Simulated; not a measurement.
# Charge state +1 of B_i (4-fold void) in BP (F-43m)

How does the lattice of BP (F-43m) respond to B_i (4-fold void) at charge +1, and which states lie at the filling edge? The model is a cell of 54 host atoms with 1 B put in.

Program: an electronic-structure code. Level of theory: plane-wave PAW DFT, r2SCAN and HSE06; relaxation and single points of a defect supercell at fixed charge in a uniform background. Results are calculated unless marked as measured.

**1. The structure**

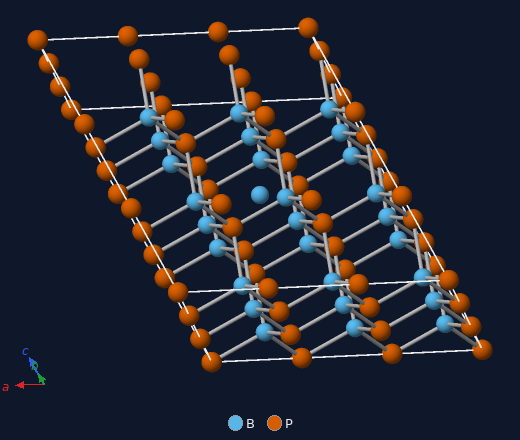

The starting structure, seen from a free direction (boron blue, phosphorus orange). Bonds to atoms that aren't drawn are left out. Some periodic images of atoms are drawn too.

The cell holds 55 atoms: 28 B and 27 P. Cell: a = 9.623 Å, b = 9.623 Å, c = 9.623 Å, α = 60.0°, β = 60.0°, γ = 60.0°. It derives from BP (space group F-43m). Nearest the centre at fractional (0.750, 0.083, 0.750): B55 at 0.00 Å, B41 at 1.96 Å, B5 at 1.96 Å, B37 at 1.96 Å, B47 at 1.96 Å, P52 at 2.27 Å, P36 at 2.27 Å, P54 at 2.27 Å. The cell carries charge +1.

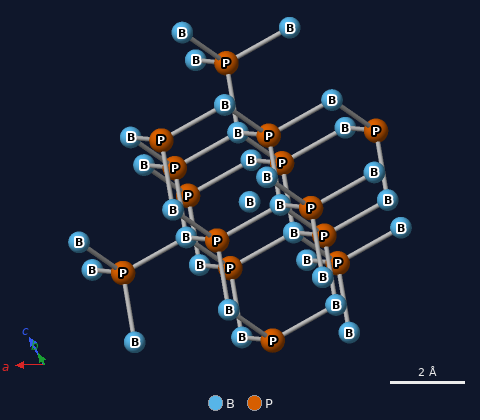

The atoms within 5 Å of the centre.

As a file:

```xyz
55
Lattice="0.0000 6.8046 6.8046 6.8046 0.0000 6.8046 6.8046 6.8046 0.0000" Properties=species:S:1:pos:R:3 pbc="T T T"
B     0.0000    0.0000    0.0000
P     3.4023    3.4023    3.4023
B     2.2682    2.2682    0.0000
P     5.6705    5.6705    3.4023
B     4.5364    4.5364    0.0000
P     7.9386    7.9386    3.4023
B     2.2682    0.0000    2.2682
P     5.6705    3.4023    5.6705
B     4.5364    2.2682    2.2682
P     7.9386    5.6705    5.6705
B     6.8046    4.5364    2.2682
P    10.2068    7.9386    5.6705
B     4.5364    0.0000    4.5364
P     7.9386    3.4023    7.9386
B     6.8046    2.2682    4.5364
P    10.2068    5.6705    7.9386
B     9.0727    4.5364    4.5364
P    12.4750    7.9386    7.9386
B     0.0000    2.2682    2.2682
P     3.4023    5.6705    5.6705
B     2.2682    4.5364    2.2682
P     5.6705    7.9386    5.6705
B     4.5364    6.8046    2.2682
P     7.9386   10.2068    5.6705
B     2.2682    2.2682    4.5364
P     5.6705    5.6705    7.9386
B     4.5364    4.5364    4.5364
P     7.9386    7.9386    7.9386
B     6.8046    6.8046    4.5364
P    10.2068   10.2068    7.9386
B     4.5364    2.2682    6.8046
P     7.9386    5.6705   10.2068
B     6.8046    4.5364    6.8046
P    10.2068    7.9386   10.2068
B     9.0727    6.8046    6.8046
P    12.4750   10.2068   10.2068
B     0.0000    4.5364    4.5364
P     3.4023    7.9386    7.9386
B     2.2682    6.8046    4.5364
P     5.6705   10.2068    7.9386
B     4.5364    9.0727    4.5364
P     7.9386   12.4750    7.9386
B     2.2682    4.5364    6.8046
P     5.6705    7.9386   10.2068
B     4.5364    6.8046    6.8046
P     7.9386   10.2068   10.2068
B     6.8046    9.0727    6.8046
P    10.2068   12.4750   10.2068
B     4.5364    4.5364    9.0727
P     7.9386    7.9386   12.4750
B     6.8046    6.8046    9.0727
P    10.2068   10.2068   12.4750
B     9.0727    9.0727    9.0727
P    12.4750   12.4750   12.4750
B     5.6705   10.2068    5.6705
```

Screening for the image-charge correction: ε∞ = 9.31, ε0 = 9.42, computed on the host (DFPT, PBEsol, on the r2SCAN cell), and a cell off the functional's own equilibrium shifts the ionic part.

The cell's shortest repeat is 9.6 Å.

**2. Relaxing the atoms, r2SCAN**

Random displacements of about 0.05 Å break the site symmetry at the start, so that the relaxation can reach a distorted minimum if there is one. Forces are taken on a 2×2×2 shifted mesh. The cell holds 1 electron fewer than the neutral one, with a uniform background that keeps it neutral on the whole.

The input, qp1.relax/input.yaml:

```yaml
crystal:
  lattice:
    - [0.0, 2.26818541, 2.26818541]
    - [2.26818541, 0.0, 2.26818541]
    - [2.26818541, 2.26818541, 0.0]
  atoms:
    - { symbol: B, position: [0.0, 0.0, 0.0] }
    - { symbol: P, position: [0.75, 0.75, 0.75] }
  supercell: [3, 3, 3]
  defects: [{ interstitial: { symbol: B, position: [0.75, 0.083333, 0.75] } }]
total_charge: 1
basis:
  ecutwfc: 500
  xc_grid: 2
hamiltonian:
  xc: r2scan
  pseudopotentials: { kind: paw, paw: { folder: soft_1 } }
kpoints:
  mp_grid: { grid: [2, 2, 2], shift: [0.5, 0.5, 0.5] }
scf:
  occupations: { method: fixed }
  max_iter: 100
output:
  forces: true
  charged_corrections:
    epsilon: 9.31
    static_epsilon: 9.42
    defect_position: [0.75, 0.083333, 0.75]
relax:
  f_tol: 0.02
  max_steps: 60
  random_displacement: { amplitude: 0.05, seed: 4973 }
checkpoint:
  write: "../qp1.relax.run"
  compress: false
  write_wavefunctions: true
  write_every: 100000
```

The run is started by

```bash
dft run input.yaml --threads 8 --pin off --max-ram 18841MiB --backend cpu --events-out ev --progress --plain --runs-dir out
```

Numbers of over 12 decimals in the logs are rounded to 6 here.

What it wrote:

```text
[... repeated set-up lines and file paths are left out, and long positions are rounded to six places ...]
Engine: dft, aarch64-unknown-linux-gnu
Pseudopotentials: kind: paw
Pseudopotential: B, paw, valence charge 3, recommended cutoff 500 eV (meta_gga), soft_1/B.paw
Pseudopotential: P, paw, valence charge 5, recommended cutoff 500 eV (meta_gga), soft_1/P.paw
Functional definition: r2SCAN
  parameter k0 = 0.174
  parameter k1 = 0.065
  parameter a1 = 4.9479
  exchange = r2scan_x(k0 = k0, k1 = k1, a1 = a1)
  correlation = r2scan_c
Crystal: 55 atoms, lattice volume = 630.129 Å³
Basis set: ecut = 500 eV, 16049 PW (Γ), exchange–correlation on 144×144×144 points (8 copies of the dense FFT grid, shifted against one another)
Bands: 164, of which v1, the nominal top of the filled ones, is band 109 counted from 1 (108 counted from 0)
Symmetry: 1 space group operations
k-points: 4 of 8 (time reversal used)
Non-local potential: B, projectors of the file, l = 0: 2, l = 1: 2, l = 2: 1
Non-local potential: P, projectors of the file, l = 0: 2, l = 1: 2, l = 2: 1
PAW form: soft (Blöchl's): semilocal exchange-correlation on the pseudo side does not see the compensation charge
PAW frozen core: B, regenerated for the run's functional (the file was generated under x = pbe(κ = 0.804, μ = 0.219515), c = pbe(β = 0.066725))
PAW frozen core: P, regenerated for the run's functional (the file was generated under x = pbe(κ = 0.804, μ = 0.219515), c = pbe(β = 0.066725))
PAW one-centre angular grid: B, 302 points (default); XC on 223 of its mesh's 2233 points in the sphere
PAW one-centre angular grid: P, 302 points (default); XC on 160 Gauss nodes
Initial density: superposition of atomic densities (chi_scale 0.1, normalization cell, long waves kept (reshape's long-wave potential 0.02 eV rms))
Initial wavefunctions: pseudopotential atomic-orbital guess
Functional: x = r2scan, c = r2scan; τ floored in thin density (d = 2e-4 eV/Å³)
SCF iter   1: F=—  HF=-24919.546770 eV  |F-HF|=—  |Δ(HF+E_count)|=         —  Δρ=8.60e-2  dr2=5.10e1  dr2_τ=5.76e0  ethr=3.10e-3  ⟨swp⟩=6.0  Hψ=2322  notcnv=0  defer=208
preconditioner: auto → Resta (q_TF=auto, 2.286 Å⁻¹)  ε∞=4.5  [insulator: Δε(μ)=0.990 eV  Ē_g=11.677 eV  n_scr=136 (ndim 8)  ℏωp=21.8 eV  f_vac=0.000  ε∞_Penn≈4.5]
SCF iter   2: F=—  HF=-24909.837833 eV  |F-HF|=—  |Δ(HF+E_count)|=    9.71e0  Δρ=4.28e-2  dr2=1.12e1  dr2_τ=2.40e-1  ethr=3.10e-3  ⟨swp⟩=3.0  Hψ=1149  notcnv=0  defer=211
SCF iter   3: F=—  HF=-24908.751286 eV  |F-HF|=—  |Δ(HF+E_count)|=    1.09e0  Δρ=8.54e-3  dr2=5.04e-1  dr2_τ=1.69e-2  ethr=3.10e-3  ⟨swp⟩=2.0  Hψ=781  notcnv=0  defer=204
SCF iter   4: F=—  HF=-24908.778388 eV  |F-HF|=—  |Δ(HF+E_count)|=   2.71e-2  Δρ=1.57e-3  dr2=1.25e-2  dr2_τ=7.97e-4  ethr=2.31e-4  ⟨swp⟩=2.2  Hψ=852  notcnv=0  defer=212
SCF iter   5: F=—  HF=-24908.782687 eV  |F-HF|=—  |Δ(HF+E_count)|=   4.30e-3  Δρ=3.52e-4  dr2=1.77e-3  dr2_τ=7.07e-5  ethr=5.74e-6  ⟨swp⟩=3.8  Hψ=890  notcnv=0  defer=212
SCF iter   6: F=—  HF=-24908.782398 eV  |F-HF|=—  |Δ(HF+E_count)|=   2.89e-4  Δρ=6.83e-5  dr2=4.24e-5  dr2_τ=1.29e-6  ethr=8.12e-7  ⟨swp⟩=3.0  Hψ=830  notcnv=0  defer=212
SCF iter   7: F=-24908.782398 eV  HF=-24908.782398 eV  |F-HF|=3.64e-7  |Δ(HF+E_count)|=   3.56e-7  Δρ=1.36e-5  dr2=1.12e-6  dr2_τ=6.43e-8  ethr=4.59e-9  ⟨swp⟩=6.0  Hψ=2184  notcnv=0
SCF 1 converged in 7 iterations: F = -24908.782398 eV  dr2 = 1.12e-6
  greatest PAW one-centre occupation: 0.769 electrons in one spin orbital (limit 2), on the P atom at site 39 (counted from 0), in its partial waves of l = 0
relax step   1: F+E_penalty+E_count = -24908.78239797 eV  Δ(F+E_penalty+E_count) = +0.000e0 eV  max|allowed force component| = 2.902e0 eV/Å  Δτ_max = 0.0000 Å  (7 SCF iters, dr2 threshold 1.00e-5 eV, accepted)
[... the SCF cycles and remarks between the steps are left out from here to the last step ...]
relax step   2: F+E_penalty+E_count = -24910.25664919 eV  Δ(F+E_penalty+E_count) = -1.474e0 eV  max|allowed force component| = 1.223e0 eV/Å  Δτ_max = 0.0724 Å  (5 SCF iters, dr2 threshold 1.00e-4 eV, accepted)
relax step   3: F+E_penalty+E_count = -24910.61906668 eV  Δ(F+E_penalty+E_count) = -3.624e-1 eV  max|allowed force component| = 7.304e-2 eV/Å  Δτ_max = 0.0569 Å  (4 SCF iters, dr2 threshold 9.34e-5 eV, accepted)
relax step   4: F+E_penalty+E_count = -24910.62021957 eV  Δ(F+E_penalty+E_count) = -1.153e-3 eV  max|allowed force component| = 3.467e-2 eV/Å  Δτ_max = 0.0125 Å  (5 SCF iters, accepted)
relax step   5: F+E_penalty+E_count = -24910.62035106 eV  Δ(F+E_penalty+E_count) = -1.315e-4 eV  max|allowed force component| = 2.560e-2 eV/Å  Δτ_max = 0.0076 Å  (5 SCF iters, accepted)
SCF iter   1: F=—  HF=-24910.620632 eV  |F-HF|=—  |Δ(HF+E_count)|=         —  Δρ=1.28e-4  dr2=1.62e-4  dr2_τ=4.90e-5  ethr=7.91e-7  ⟨swp⟩=5.0  Hψ=1309  notcnv=0  defer=211
SCF iter   2: F=—  HF=-24910.620628 eV  |F-HF|=—  |Δ(HF+E_count)|=   3.39e-6  Δρ=6.95e-5  dr2=2.71e-5  dr2_τ=3.40e-7  ethr=7.41e-8  ⟨swp⟩=3.0  Hψ=1034  notcnv=0  defer=211
SCF iter   3: F=—  HF=-24910.620414 eV  |F-HF|=—  |Δ(HF+E_count)|=   2.14e-4  Δρ=1.56e-5  dr2=1.09e-6  dr2_τ=4.45e-8  ethr=1.24e-8  ⟨swp⟩=2.0  Hψ=805  notcnv=0  defer=210
SCF iter   4: F=-24910.620415 eV  HF=-24910.620415 eV  |F-HF|=6.39e-9  |Δ(HF+E_count)|=   1.32e-7  Δρ=2.79e-6  dr2=4.77e-8  dr2_τ=1.45e-9  ethr=4.59e-11  ⟨swp⟩=6.0  Hψ=2191  notcnv=0
SCF 6 converged in 4 iterations: F = -24910.620415 eV  dr2 = 4.77e-8
relax step   6: F+E_penalty+E_count = -24910.62041453 eV  Δ(F+E_penalty+E_count) = -6.347e-5 eV  max|allowed force component| = 1.848e-2 eV/Å  Δτ_max = 0.0037 Å  (4 SCF iters, accepted)
NSCF: frozen V_eff on 4 k-points
the band table was solved once a step of the walk had ended and its energy, with any forces and stress, was formed, with the checks that follow a solve (4003 applications of the Hamiltonian). They found nothing against the state; [...]
iter 1 solved again at ethr=2.19e-11 eV; its pass at ethr=3.10e-3 eV (dr2=4.77e-8 eV) is discarded
SCF iter   1: F=—  HF=-24910.620415 eV  |F-HF|=—  |Δ(HF+E_count)|=         —  Δρ=2.79e-6  dr2=4.77e-8  dr2_τ=1.45e-9  ethr=2.19e-11  ⟨swp⟩=1.0  Hψ=1828  notcnv=0
SCF iter   2: F=-24910.620415 eV  HF=-24910.620415 eV  |F-HF|=5.39e-9  |Δ(HF+E_count)|=   8.59e-9  Δρ=1.74e-6  dr2=1.71e-8  dr2_τ=1.96e-10  ethr=2.19e-11  ⟨swp⟩=4.0  Hψ=1437  notcnv=0
SCF 7 converged in 2 iterations: F = -24910.620415 eV  dr2 = 1.71e-8
NSCF: frozen V_eff on 4 k-points
the band table was solved once a step of the walk had ended and its energy, with any forces and stress, was formed, with the checks that follow a solve (2457 applications of the Hamiltonian). They found nothing against the state; [...]
SCF converged after 2 iterations
Free energy (F): -24910.620415 eV
Harris-Foulkes:  -24910.620415 eV  (|F-HF|=5.39e-9)
Internal energy: -24910.620415 eV  (E = F + TS)
E sigma→0 (E₀):  -24910.620415 eV
Fermi energy:    9.958612 eV
--- Per-component energies (eV) ---
  E_band       = 540.661483
  E_kinetic    = 3294.050414
  E_local      = -1638.186057  (includes V_loc(G=0)·N_el)
  E_nonlocal   = 1057.709659
  E_hartree    = 471.434963
  E_xc         = -2763.810039
  E_vxc        = -2973.076463  (∫ρ·V_xc dr)
  E_paw        = -17510.563458  (= ΣΔE_a)
  E_vpaw       = -277.943114  (= ΣTr[D̂ρ^β])
  E_aug_tail   = 0.000008  (compensation charges beyond the density's cutoff)
  E_vtau       = 135.237153  (kinetic-family band-sum trace: ∫τ·v_τ [+ j·A + Jᵃ·Aᵃ] dr)
  E_ewald      = -7818.286781
  E_core_change = -2.969123  (= ΣΔE_core)
  E_smearing   = -0.000000  (= −TS)
  E_closure    = -0.000000  (closes the sum)
  E_deformation_potential = 16.462148  (in the stress; not in F)
  Σ components = -24910.620415   (vs F -24910.620415, Δ=0.00e0)
--- Forces (eV/Å), atoms counted from 1 ---
  atom   1  B      0.00120453    -0.00097159    -0.00290345
  atom   2  P      0.00162242     0.00042212     0.00692318
  [... 2 atoms left out ...]
  atom   5  B      0.00336830    -0.00620156    -0.00890869
  [... 16 atoms left out ...]
  atom  22  P     -0.00229300     0.00193322     0.01146422
  [... 1 atom left out ...]
  atom  24  P      0.00124742     0.00847283     0.01842589
  [... 11 atoms left out ...]
  atom  36  P     -0.00673754     0.00593094     0.00539409
  atom  37  B     -0.00181025    -0.00505655    -0.00661946
  [... 3 atoms left out ...]
  atom  41  B      0.00069021    -0.00409954    -0.00809061
  [... 5 atoms left out ...]
  atom  47  B     -0.00500188     0.00055306    -0.01338640
  [... 4 atoms left out ...]
  atom  52  P     -0.00011127     0.00386679     0.00158319
  [... 1 atom left out ...]
  atom  54  P      0.00196586     0.00334105     0.00807959
  atom  55  B      0.00332475    -0.00623880    -0.00252439
  max |Σ_I F_I| component: 2.65e-3 eV/Å
--- Charged-cell corrections in eV (Makov–Payne, q = +1.000 e, ε = 9.420) ---
  F (periodic)     = -24910.620415  (uncorrected; the corrections below are reported, never added to it)
  E_corr1          = +0.257494  (monopole, q²α_M/2εL)
  F Makov-Payne    = -24910.362920  (F + E_corr1; no measured alignment; for a localised charge, not one spread in a band: unchecked)
  no potential alignment in this run, which stands beside a crystal: run the host's input off dft write-host-input, and read the two finished runs by dft place-levels (neither reads a slab, a wire or a sheet, whose cell leaves a vacuum)
--- Band table (eV) ---
  k-point 0: bands = ["-7.0935", "-6.0670", "-5.4644", "-5.2078", [... 156 left out ...] "15.7832", "15.7838", "16.5667", "16.6457"]
  k-point 1: bands = ["-6.8890", "-6.2509", "-5.8890", "-5.5302", [... 156 left out ...] "15.7332", "15.7846", "15.9063", "15.9362"]
  [... further k-points left out ...]
--- Relaxed structure (6 steps of the walk, 6 accepted, 0 SCFs on fresh bases) ---
  F+E_penalty+E_count = -24910.62041453 eV   max|allowed force component| = 1.848e-2 eV/Å
  atoms:
    - { symbol: B, position: [0.001802, 0.000894, 0.000425] }
    - { symbol: P, position: [0.250949, 0.250148, 0.249607] }
    [... 2 atoms left out ...]
    - { symbol: B, position: [-0.004114, 0.002020, 0.667599] }
    [... 16 atoms left out ...]
    - { symbol: P, position: [0.578863, 0.255386, 0.577608] }
    [... 1 atom left out ...]
    - { symbol: P, position: [0.578610, 0.255378, 0.921011] }
    [... 11 atoms left out ...]
    - { symbol: P, position: [0.578856, 0.911997, 0.921012] }
    - { symbol: B, position: [0.669036, 0.002111, -0.005705] }
    [... 3 atoms left out ...]
    - { symbol: B, position: [0.669401, 0.002455, 0.668028] }
    [... 5 atoms left out ...]
    - { symbol: B, position: [0.669030, 0.328766, 0.667665] }
    [... 4 atoms left out ...]
    - { symbol: P, position: [0.922387, 0.911910, 0.577498] }
    [... 1 atom left out ...]
    - { symbol: P, position: [0.922369, 0.911665, 0.921067] }
    - { symbol: B, position: [0.751567, 0.083648, 0.749351] }
```

Wall time 69 s (8 threads of Arm Neoverse V2, shared host); peak memory 3.1 GiB.

The steps of the relaxation:

```csv
step,energy less that of the first step (eV),largest force component (eV/Å)
1,0.0000,2.9022
2,-1.4743,1.2225
3,-1.8367,0.0730
4,-1.8378,0.0347
5,-1.8380,0.0256
6,-1.8380,0.0185
```

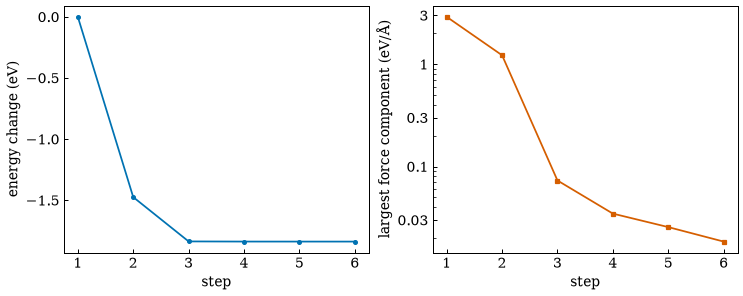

Energy and largest force along the relaxation.

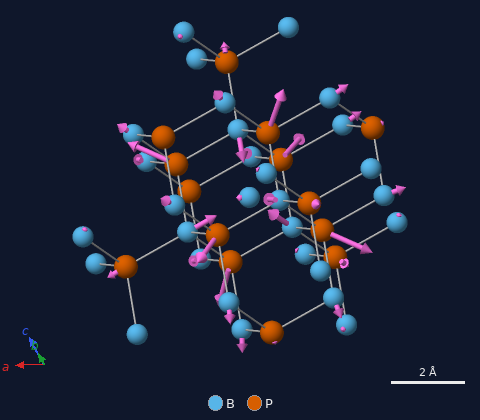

Displacements in the relaxation from the typed sites near the centre, exaggerated, the mean shift taken out; the longest in the cell stands for 0.07 Å.

The atoms that moved most (Å, from the sites as typed, ahead of the random displacement, the mean shift of all atoms taken out):

```csv
atom,dx,dy,dz,length
P52,-0.070,-0.001,-0.001,0.070
P36,0.000,-0.001,-0.070,0.070
P22,0.000,-0.069,-0.001,0.069
P54,-0.002,0.069,-0.003,0.069
P40,-0.002,-0.003,0.069,0.069
P24,0.068,-0.003,-0.003,0.068
B41,0.028,0.028,0.028,0.048
B37,-0.022,-0.023,0.023,0.040
```

The largest force component ends at 0.0185 eV/Å, within the tolerance of 0.02 eV/Å. The energy fell by 1.84 eV, counted from the randomly displaced start.

Neighbours of B55 at the end:

```csv
atom,distance (Å)
B5,1.920
B41,1.923
B37,1.925
B47,1.926
P54,2.331
P40,2.331
P24,2.337
P52,2.338
P36,2.343
P22,2.344
```

(Continued in part 2 of 2.)

[Logs are printed without paths, hosts, clocks, repeated set-up lines and the standing remarks that a program may print on its own settings, such as how far it seeks lower states.]

[Hosts, paths, dates, database ids (printed as entryN), source tags and the programs' standing remarks are cut or masked in the printed files.]

[A defect's name tells the site on which it was built; relaxed atoms can leave that site.]

[For some hosts the program warned that the k-mesh of the response run may be too coarse for force constants and the static dielectric constant; such warnings are not shown here.]
